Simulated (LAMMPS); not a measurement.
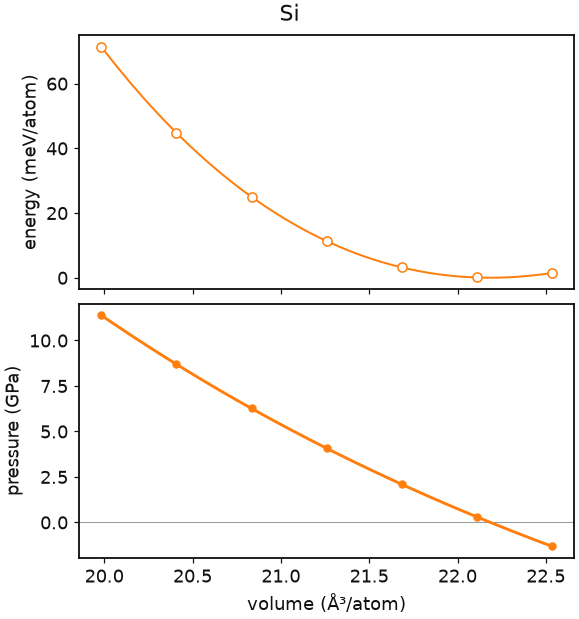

The picture above shows the energy and pressure against volume for Si, space group I4/mmm (No. 139).

Cell as given: a = 5.081 Å, b = 5.081 Å, c = 5.081 Å, α = 98.23°, β = 98.23°, γ = 135.53°; 4 atoms.

Computed with LAMMPS 22 Jul 2025 update 4: interatomic potential or force field; energies at scaled volumes of the given cell, shape and fractions fixed unless a setting frees them, counted from the fit's minimum, third-order Birch-Murnaghan fit.

- method: MEAM
- potentials: SiC.meam

### What equilibrium volume and bulk modulus follow from the curve?

A third-order Birch–Murnaghan fit gives V0 = 22.18 Å³/atom, B0 = 87.4 GPa and B′ = 4.2.

### Read off the course of the pressure.

It falls from 11.38 GPa at volume 19.98 Å³/atom to −1.32 GPa at 22.53 Å³/atom, and changes sign near 22.19 Å³/atom.

Limits of the calculation: shape and atomic fractions are frozen while scaling, which makes layered, chain and framework solids too stiff.

The computed values:

```tsv
volume (Å³/atom)	energy (meV/atom)	pressure (GPa)
19.98	71.35	11.38
20.41	44.78	8.69
20.83	24.99	6.26
21.26	11.32	4.07
21.68	3.20	2.09
22.11	0.07	0.30
22.53	1.47	-1.32
```

Run time: the LAMMPS run behind this took 0.14 s of wall time on one thread of Intel Xeon Platinum 8259CL (Skylake/Cascade Lake). Command: `lmp -in in.lammps -log none -nocite`. The host was shared with other jobs, which can slow a run.
